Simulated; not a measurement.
# Sr_Sc (−1) in a 88-atom cell of Sc2Si2O7 (C2/m), part 2 of 3

How does the lattice of Sc2Si2O7 (C2/m) respond to Sr_Sc at charge −1, and which states lie at the filling edge? The model is a cell of 88 host atoms with 1 Sc taken out and 1 Sr put in.

Plane-wave PAW DFT, PBEsol; relaxation and single points of a defect supercell at fixed charge in a uniform background.

So far: The structure; Relaxation, PBEsol.

**2. Relaxation, PBEsol (continued)**

Level of this step: plane-wave PAW DFT, PBEsol; relaxation of all atoms of a defect supercell at fixed charge in a uniform background.

Step by step:

```tsv
step	energy less that of the first step (eV)	largest force component (eV/Å)
1	0.0000	5.5618
2	-5.1935	3.2673
3	-7.6300	0.6216
4	-7.9587	0.3542
5	-8.0398	0.3744
6	-8.0601	0.0581
7	-8.0618	0.0166
```

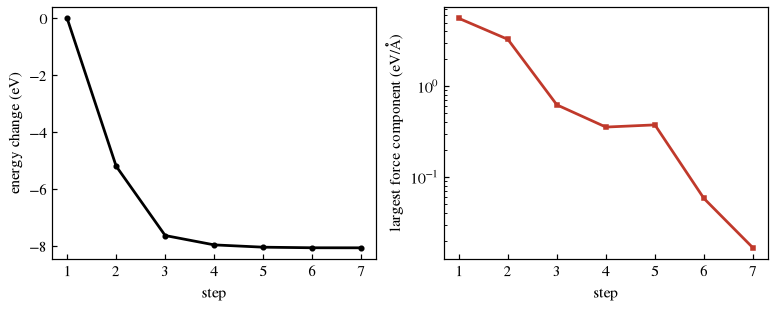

Energy and largest force along the relaxation.

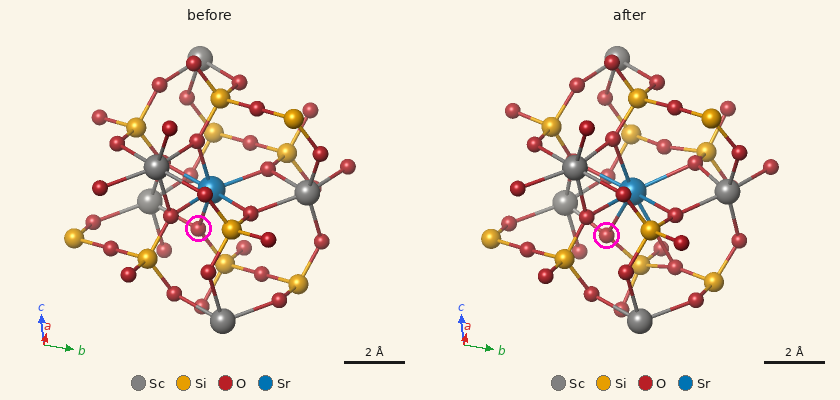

Before and after: the atoms that start within 5 Å of the centre. O5, which moves most, is ringed if it is among them.

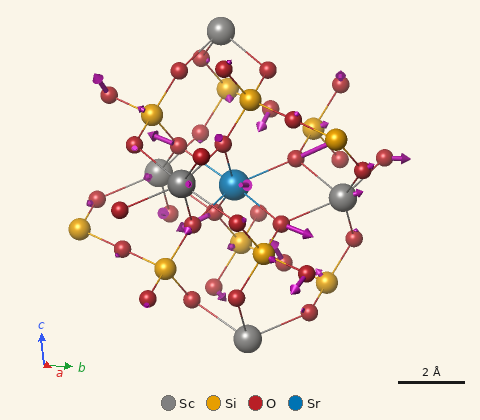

Displacements in the relaxation from the typed sites near the centre, exaggerated, the mean shift taken out; the longest in the cell stands for 0.42 Å.

The atoms that moved most (Å, from the sites as typed, ahead of the random displacement, the mean shift of all atoms taken out):

```tsv
atom	dx	dy	dz	length
O5	-0.364	0.028	-0.202	0.417
O83	0.363	0.029	0.202	0.417
O62	-0.303	0.009	0.069	0.311
O52	0.302	0.011	-0.069	0.310
O64	-0.016	-0.247	0.168	0.299
O31	0.016	-0.243	-0.168	0.296
O75	-0.028	-0.212	0.183	0.281
O86	0.028	-0.206	-0.182	0.276
```

The largest force component ends at 0.0166 eV/Å, within the tolerance of 0.02 eV/Å. The energy fell by 8.06 eV, counted from the randomly displaced start.

Neighbours of Sr56 at the end:

```tsv
atom	distance (Å)
O5	2.314
O83	2.315
O55	2.374
O65	2.375
O52	2.506
O62	2.507
O75	3.078
O86	3.082
```

**3. Levels and charges at this geometry**

Defect states can disperse in a cell of this size, so the energy is taken again at a 2×2×2 shifted mesh, on the relaxed structure. This run also reports how far each state near the gap is spread.

The sampling is now a 2×2×2 shifted mesh.

Contents of qm1.point/input.yaml:

```yaml
crystal:
  checkpoint: "../qm1.relax.run"
  host: checkpoint
total_charge: -1
basis:
  ecutwfc: 420
  xc_grid: 2
hamiltonian:
  xc: pbesol
kpoints:
  mp_grid: { grid: [2, 2, 2], shift: [0.5, 0.5, 0.5] }
scf:
  occupations: { method: fermi_dirac, width: 0.01 }
  max_iter: 60
output:
  forces: true
  eigenvalues: true
  charged_corrections:
    epsilon: [[3.73, 0.0, 0.05], [0.0, 3.63, 0.0], [0.05, 0.0, 3.43]]
    static_epsilon: [[12.14, 0.0, -0.56], [0.0, 10.01, 0.0], [-0.56, 0.0, 9.26]]
    defect_position: [0.654838, 0.345162, 0.5]
  eigenstates: { localisation: true }
  populations: true
  band_densities: [{ bands: [v1, v1] }, { bands: [c1, c1] }]
  write_density: true
  write_potential: true
  volumetric_format: npy
checkpoint:
  read: "../qm1.relax.run"
  write: "../qm1.point.run"
  compress: false
  write_wavefunctions: false
  write_every: 100000
```

Started as:

```console
$ dft run input.yaml --threads 4 --pin off --max-ram 6594MiB --backend cpu --events-out ev --progress --plain --runs-dir out
```

Numbers of over 12 decimals in the logs are rounded to 6 here.

What it wrote:

```text
[...]
crystal.checkpoint: the structure is that of <dir>, a `relax` run, at its step 7: its result, under pbesol at a charge of -1 e; 88 atoms read, 0 with a starting moment; crystal.structure_sha256 for this input is
[...]
Crystal: 88 atoms, lattice volume = 1007.894 Å³
Basis set: ecut = 420 eV, 19713 PW (Γ), exchange–correlation on 144×144×128 points (8 copies of the dense FFT grid, shifted against one another)
Bands: 376, of which v1, the nominal top of the filled ones, is band 288 counted from 1 (287 counted from 0)
Symmetry: 1 space group operations
[...]
k-points: 4 of 8 (time reversal used)
[...]
Stability of the state it starts from, as read at its close in the unpolarized treatment: not read negative (Ritz values of 1 − χ₀K, real part plus size of imaginary part, from 1.1 to 1.2, by its mixing steps under no symmetry)
[...]
iter 1 solved again at ethr=2.77e-7 eV; its pass at ethr=3.10e-3 eV (dr2=1.60e-3 eV) is discarded
[...]
SCF iter   6: F=-76645.439830 eV  HF=-76645.439830 eV  |F-HF|=1.30e-8  |Δ(HF+E_count)|=   9.37e-8  Δρ=1.21e-6  dr2=1.70e-8  ethr=1.74e-11  ⟨swp⟩=9.8  Hψ=9530  notcnv=0
SCF 1 converged in 6 iterations: F = -76645.439830 eV  dr2 = 1.70e-8
[...]
SCF converged after 6 iterations
Free energy (F): -76645.439830 eV
[...]
Internal energy: -76645.439830 eV  (E = F + TS)
E sigma→0 (E₀):  -76645.439830 eV
Fermi energy:    8.537864 eV
[...]
--- Forces (eV/Å), atoms counted from 1 ---
  atom   1  Sc     0.00371191     0.00761276     0.00056941
  atom   2  Sc    -0.00715578    -0.00445524     0.00123950
  [... 2 atoms left out ...]
  atom   5  O      0.01549321    -0.00675224     0.00800495
  [... 46 atoms left out ...]
  atom  52  O     -0.00067273     0.00973774    -0.00272197
  [... 2 atoms left out ...]
  atom  55  O      0.00207505     0.00406148     0.00805456
  atom  56  Sr     0.00365954    -0.00970288     0.00355901
  atom  57  Sc     0.00366863    -0.02775608    -0.00100994
  [... 4 atoms left out ...]
  atom  62  O     -0.00322945     0.00883406     0.00867634
  [... 2 atoms left out ...]
  atom  65  O      0.00055467     0.01064752    -0.00655489
  [... 9 atoms left out ...]
  atom  75  O     -0.00278438     0.00148890     0.00608716
  [... 7 atoms left out ...]
  atom  83  O     -0.02281105    -0.00708208    -0.00877029
  [... 2 atoms left out ...]
  atom  86  O      0.00710346    -0.00010304    -0.00671635
  [... 2 atoms left out ...]
  max |Σ_I F_I| component: 1.23e-5 eV/Å
[...]
F Makov-Payne    = n/a  (the rows are of the electrons' constant alone; dft place-levels tells what screens the charge)
[...]
--- Band table (eV) ---
[...]
[... further k-points left out ...]
--- Löwdin populations: 88 sites ---
  site symbol       q [e]
     0     Sc      9.7238
     1     Sc      9.7150
  [... 2 atoms left out ...]
     4      O      6.8538
  [... 46 atoms left out ...]
    51      O      6.8310
  [... 2 atoms left out ...]
    54      O      6.8366
    55     Sr      8.1994
    56     Sc      9.7508
  [... 4 atoms left out ...]
    61      O      6.8310
  [... 2 atoms left out ...]
    64      O      6.8365
  [... 9 atoms left out ...]
    74      O      6.7996
  [... 7 atoms left out ...]
    82      O      6.8539
  [... 2 atoms left out ...]
    85      O      6.7995
  [... 2 atoms left out ...]
  spilling = 0.008310 (of n_electrons = 576.000000)
--- Band densities, each state counted as filled ---
  window                                       electrons  max residual (eV)  cut levels
  bands: [v1, v1]                               2.000000             3.0e-9           0
  bands: [c1, c1]                               2.000000             7.8e-5           0
```

The job ended after 2.1 min (4 threads of Arm Neoverse V2, shared host; peak memory 4 GiB; 8.1 min of CPU time).

Reading the cycles: dr2 is the Hartree energy of the density residual (eV), the measure of convergence; HF is the Harris–Foulkes estimate of the energy, which meets the free energy F at convergence.

Under PBEsol at a 2×2×2 shifted mesh the largest force component on this structure is 0.03 eV/Å.

States next to the filling edge at the first k-point, on the run's own zero (eigenstates.tsv). The participation number counts the atoms that a state is spread over, of 88; bands count from 0.

```tsv
spin	band	energy (eV)	occupation	participation	largest share on	share
both	282	6.019	2.00	25.2	O43	0.08
both	283	6.062	2.00	31.2	O33	0.07
both	284	6.108	2.00	22.5	O11	0.10
both	285	6.176	2.00	13.2	O55	0.16
both	286	6.271	2.00	18.7	O65	0.10
both	287	6.293	2.00	21.0	O55	0.08
both	288	10.810	0.00	15.6	Sc23	0.16
both	289	10.919	0.00	10.7	Sc35	0.23
both	290	10.977	0.00	12.5	Sc68	0.15
both	291	11.053	0.00	14.6	Sc23	0.17
both	292	11.150	0.00	13.3	Sc35	0.18
```

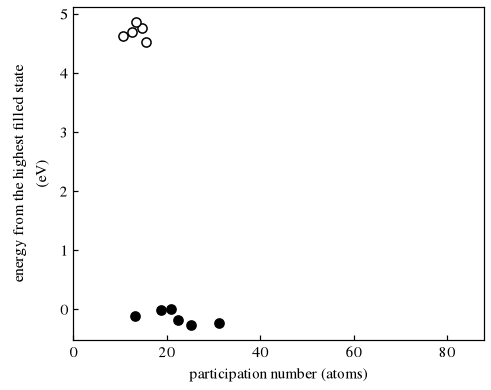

States next to the filling edge at the first k-point: energy against spread. Filled marks are occupied, open marks empty.

Under PBEsol at the first k-point of a 2×2×2 shifted mesh, the highest filled state is spread over 21 of 88 atoms, and the lowest empty one, 4.52 eV above it, is spread over 16 of 88 atoms.

Löwdin populations of the atoms near the centre, and their excess over far atoms of the same element, which can also hold differences between inequivalent host sites (the log counts sites from 0):

```tsv
atom	distance from the centre (Å)	electrons	excess
Sr56	0.23	8.199	-
O55	2.19	6.837	0.074
O65	2.20	6.837	0.074
O83	2.43	6.854	0.092
O5	2.43	6.854	0.092
O52	2.47	6.831	0.069
O62	2.48	6.831	0.069
Sc57	3.17	9.751	0.024
```

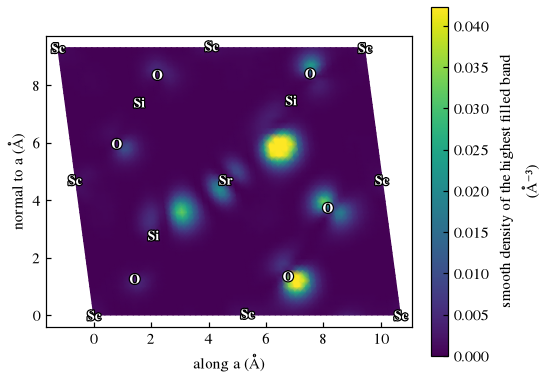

Smooth density of the highest filled band in the ac plane at fractional y = 0.345, through the centre, with atoms of Sc and Si and O and Sr within 0.45 Å of it.

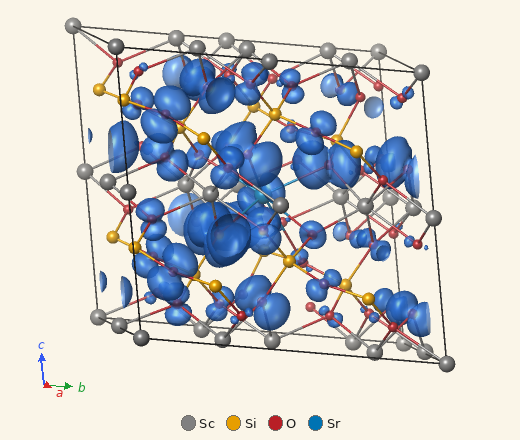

Surface of smooth density of the highest filled band = 0.0088 Å⁻³, which holds about 70 % of the integral of its size. Bonds to atoms that aren't drawn are left out.

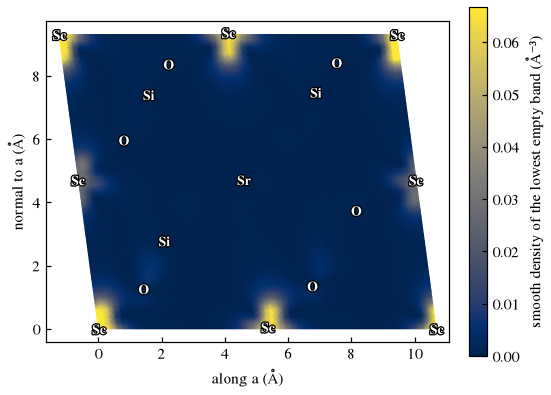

Smooth density of the lowest empty band in the ac plane at fractional y = 0.345, through the centre, with atoms of Sc and Si and O and Sr within 0.45 Å of it.

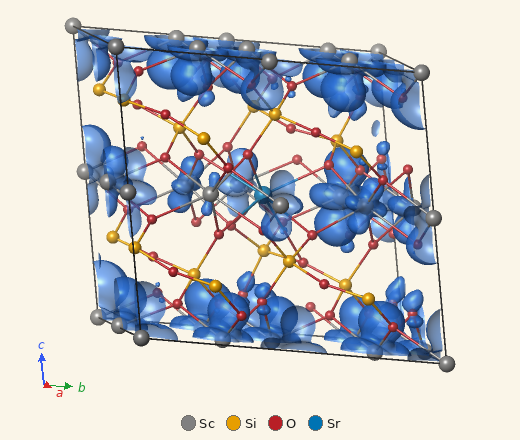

Surface of smooth density of the lowest empty band = 0.0064 Å⁻³, which holds about 70 % of the integral of its size. Bonds to atoms that aren't drawn are left out.

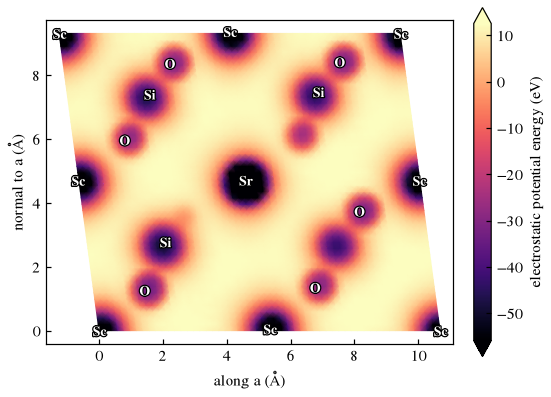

Electrostatic potential energy in the ac plane at fractional y = 0.345, through the centre, with atoms of Sc and Si and O and Sr within 0.45 Å of it. With pseudopotentials it is smooth inside the atoms' cores, unlike the true potential.

**4. One more run at this charge**

The first relaxation is repeated from another random start, with a change in its input.

Contents of qm1.try0/input.yaml:

```yaml
crystal:
  lattice:
    - [6.47940647, -8.4892219, -0.00147621]
    - [6.47940647, 8.4892219, -0.00147621]
    - [-2.05694992, 0.0, 9.16228642]
  atoms:
    - { symbol: Sc, position: [0.15477578, 0.34522422, 0.0] }
    - { symbol: Sc, position: [0.34522422, 0.15477578, 0.0] }
[... 2 atom lines left out ...]
    - { symbol: O, position: [0.46119842, 0.30237877, 0.39406996] }
[... 41 atom lines left out ...]
    - { symbol: Si, position: [0.61304912, 0.11304912, 0.20363986] }
    - { symbol: Si, position: [0.88695088, 0.38695088, 0.29636014] }
[... 3 atom lines left out ...]
    - { symbol: O, position: [0.80237877, 0.46119842, 0.39406996] }
[... 2 atom lines left out ...]
    - { symbol: O, position: [0.69845462, 0.19845462, 0.36071448] }
    - { symbol: Sr, position: [0.65477578, 0.34522422, 0.5] }
    - { symbol: Sc, position: [0.84522422, 0.15477578, 0.5] }
    - { symbol: Si, position: [0.61304912, 0.11304912, 0.70363986] }
    - { symbol: Si, position: [0.88695088, 0.38695088, 0.79636014] }
[... 2 atom lines left out ...]
    - { symbol: O, position: [0.53880158, 0.19762123, 0.60593004] }
[... 2 atom lines left out ...]
    - { symbol: O, position: [0.80154538, 0.30154538, 0.63928552] }
[... 17 atom lines left out ...]
    - { symbol: O, position: [0.69762123, 0.53880158, 0.60593004] }
[... 4 atom lines left out ...]
    - { symbol: O, position: [0.69845462, 0.69845462, 0.86071448] }
  host:
    repeats: [2, 2, 2]
    atoms:
      - { symbol: Sc, position: [0.30955155, 0.69044845, 0.0] }
      - { symbol: Sc, position: [0.69044845, 0.30955155, 0.0] }
      # ... 9 more atoms of the perfect host
total_charge: -1
basis:
  ecutwfc: 420
  xc_grid: 2
hamiltonian:
  xc: pbesol
kpoints:
  mp_grid: { grid: [1, 1, 1] }
scf:
  occupations: { method: fixed }
  max_iter: 60
output:
  forces: true
  charged_corrections:
    epsilon: [[3.73, 0.0, 0.05], [0.0, 3.63, 0.0], [0.05, 0.0, 3.43]]
    static_epsilon: [[12.14, 0.0, -0.56], [0.0, 10.01, 0.0], [-0.56, 0.0, 9.26]]
    defect_position: [0.654838, 0.345162, 0.5]
relax:
  f_tol: 0.2
  max_steps: 40
  random_displacement: { amplitude: 0.08, seed: 6717 }
```

What it wrote:

```text
[...]
Crystal: 88 atoms, lattice volume = 1007.894 Å³
Basis set: ecut = 420 eV, 19713 PW (Γ), exchange–correlation on 144×144×128 points (8 copies of the dense FFT grid, shifted against one another)
Bands: 376, of which v1, the nominal top of the filled ones, is band 288 counted from 1 (287 counted from 0)
Symmetry: 1 space group operations
k-points: 1
[...]
SCF iter   1: F=—  HF=-76636.981995 eV  |F-HF|=—  |Δ(HF+E_count)|=         —  Δρ=1.69e-2  dr2=2.23e0  ethr=1.77e-3  ⟨swp⟩=4.0  Hψ=1269  notcnv=0  defer=84
[...]
SCF iter   7: F=-76636.331220 eV  HF=-76636.331233 eV  |F-HF|=1.28e-5  |Δ(HF+E_count)|=   5.69e-5  Δρ=5.59e-5  dr2=2.51e-5  ethr=9.52e-9  ⟨swp⟩=4.0  Hψ=949  notcnv=0
SCF 1 converged in 7 iterations: F = -76636.331220 eV  dr2 = 2.51e-5
[...]
relax step   1: F+E_penalty+E_count = -76636.33122001 eV  Δ(F+E_penalty+E_count) = +0.000e0 eV  max|allowed force component| = 7.344e0 eV/Å  Δτ_max = 0.0000 Å  (7 SCF iters, dr2 threshold 1.00e-4 eV, accepted)
[...]
relax step   2: F+E_penalty+E_count = -76642.47457128 eV  Δ(F+E_penalty+E_count) = -6.143e0 eV  max|allowed force component| = 4.008e0 eV/Å  Δτ_max = 0.1998 Å  (6 SCF iters, dr2 threshold 1.00e-4 eV, accepted)
[...]
relax step   5: F+E_penalty+E_count = -76645.29453753 eV  Δ(F+E_penalty+E_count) = -4.081e-2 eV  max|allowed force component| = 1.248e-1 eV/Å  Δτ_max = 0.0867 Å  (8 SCF iters, accepted)
NSCF: frozen V_eff on 1 k-points
[...]
SCF converged after 8 iterations
Free energy (F): -76645.294538 eV
[...]
[... 42 atoms left out ...]
  atom  48  Si     0.02108093     0.00870676     0.05069420
  [... 3 atoms left out ...]
  atom  52  O     -0.03553614    -0.01214987     0.01561178
  [... 2 atoms left out ...]
  atom  55  O     -0.01456327     0.05497212    -0.01910376
  atom  56  Sr    -0.03052085    -0.11128196     0.00317234
  atom  57  Sc    -0.02935381    -0.01482361     0.02282601
  atom  58  Si    -0.01162194    -0.05295479    -0.01939308
  [... 3 atoms left out ...]
  atom  62  O     -0.00326038     0.05059923     0.02116489
  [... 2 atoms left out ...]
  atom  65  O      0.01749291     0.05028494    -0.04004784
  [... 17 atoms left out ...]
  atom  83  O      0.00494290     0.03247309     0.00915550
  [... 5 atoms left out ...]
  max |Σ_I F_I| component: 1.75e-4 eV/Å
[...]
--- Band table (eV) ---
[...]
--- Relaxed structure (5 steps of the walk, 5 accepted, 0 SCFs on fresh bases) ---
  F+E_penalty+E_count = -76645.29453753 eV   max|allowed force component| = 1.248e-1 eV/Å
  atoms:
    - { symbol: Sc, position: [0.154080, 0.346977, -0.005627] }
    - { symbol: Sc, position: [0.344839, 0.156261, 1.4611882759770595e-5] }
[...]
- { symbol: O, position: [0.428032, 0.272618, 0.373473] }
[...]
- { symbol: Si, position: [0.892018, 0.390751, 0.293723] }
[...]
- { symbol: O, position: [0.822862, 0.483716, 0.386125] }
[...]
- { symbol: O, position: [0.702533, 0.191557, 0.355125] }
    - { symbol: Sr, position: [0.641328, 0.358299, 0.500232] }
    - { symbol: Sc, position: [0.840883, 0.157458, 0.500771] }
    - { symbol: Si, position: [0.608100, 0.106749, 0.707541] }
    [... 3 atoms left out ...]
    - { symbol: O, position: [0.516093, 0.175493, 0.613166] }
    [... 2 atoms left out ...]
    - { symbol: O, position: [0.805323, 0.294238, 0.647214] }
    [... 17 atoms left out ...]
    - { symbol: O, position: [0.725636, 0.570907, 0.628081] }
    [... 5 atoms left out ...]
[key lines of the parts left out:]
Fermi energy:    6.319192 eV
```

The job ended after 41 s (4 threads; peak memory 1.4 GiB).

The run converged with other settings, drawn as a test and not checked for convergence; the results below rest on the first set.

What was changed: loose forces.

Its energy stands 0.009 eV above that of the sound run.

(Continued in part 3 of 3.)

[Logs are printed without paths, hosts, clocks, repeated set-up lines and the standing remarks that a program may print on its own settings, such as how far it seeks lower states.]

[Hosts, paths, dates, database ids (printed as entryN), source tags and the programs' standing remarks are cut or masked in the printed files.]

[A defect's name tells the site on which it was built; relaxed atoms can leave that site.]

[For some hosts the program warned that the k-mesh of the response run may be too coarse for force constants and the static dielectric constant; such warnings are not shown here.]
